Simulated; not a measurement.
# Fe on the In site in InP: how the atoms around it move

Fe on the In site in InP, a crystal with space group F4̄3m: neutral, in a supercell of 64 atoms whose total spin moment was set to 5 μB. The atoms were relaxed with PBE.

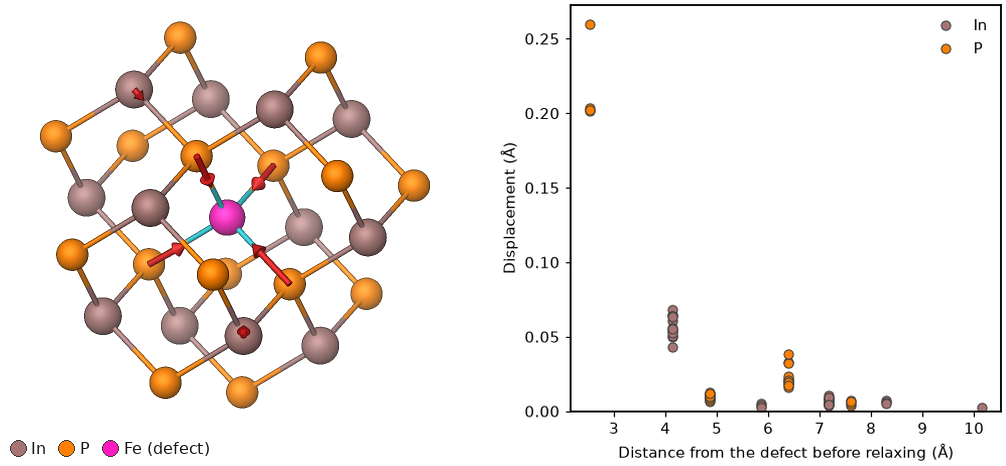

Left: the surroundings of the defect before relaxing, with arrows 6 times as long as the displacements. Right: how far each other atom moves.

The nearest neighbours of the Fe atom are four P. Their distance from it shrinks from 2.54 to 2.32 Å on average. The largest displacement of another atom is 0.26 Å; beyond 5.9 Å, half the shortest distance between a defect and its periodic image, no atom moves by more than 0.04 Å.

Measured cost: 3.5 min on 4 threads of Intel Xeon Platinum 8488C (Sapphire Rapids), shared host (relaxation of atoms, PBE, spin-polarised, In31FeP32, 64 atoms, k-mesh 1×1×1, cutoff 420 eV).
